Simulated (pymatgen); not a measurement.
# CaNi₅H: X-ray and neutron lines compared

CaNi₅H (space group Cm, No. 8), with a = 8.571 Å, b = 5.041 Å, c = 3.975 Å and β = 91.1° (computed by DFT). The two patterns below are simulations from the same structure, for X-rays of 1.2398 Å and neutrons of 1.594 Å (without magnetic scattering). The axis d doesn’t depend on the wavelength, so lines of the same planes stand at the same place.

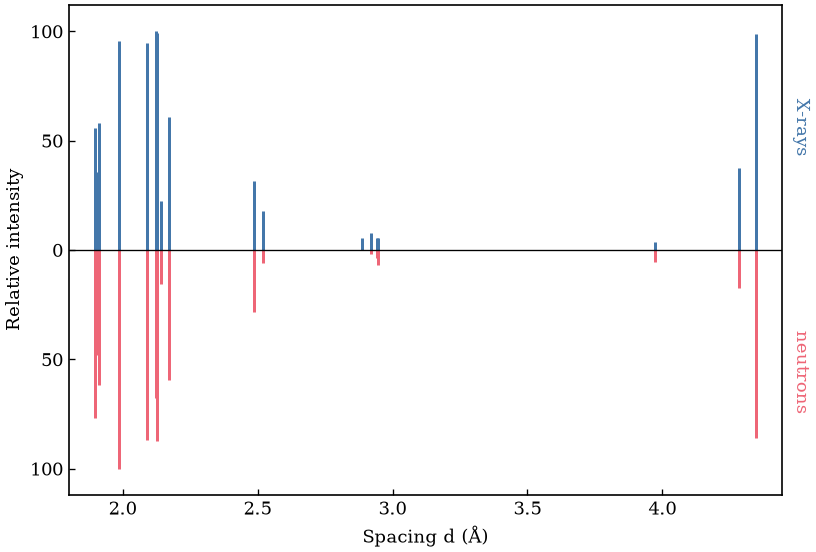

In the range that both cover, (311̄) (d = 2.123 Å) is the strongest line with X-rays and (002) (d = 1.987 Å) with neutrons. (311̄) goes from 100 % with X-rays to 68 % with neutrons. X-rays scatter from electrons, so Ni with 28 of them outweighs H with 1, and the atoms' scattering falls off towards small d. Neutrons scatter from nuclei, without such a fall-off, and with scattering lengths that have nothing to do with the number of electrons: 10.3 fm for Ni, 4.7 fm for Ca and −3.7 fm for H. The negative sign of H means a phase opposite to that of the other nuclei. Both patterns are scaled to their strongest line in the range shown; lines under about 1 % are missing. Whether CaNi₅H takes this structure at room conditions isn't tested here.

Run times and hardware (pymatgen, CaNi5H), all on 1 thread of Arm Neoverse V1, shared host:

| run | wall time |
| --- | --- |
| X-ray powder pattern | 1.5 s |
| neutron powder pattern | 1.7 s |
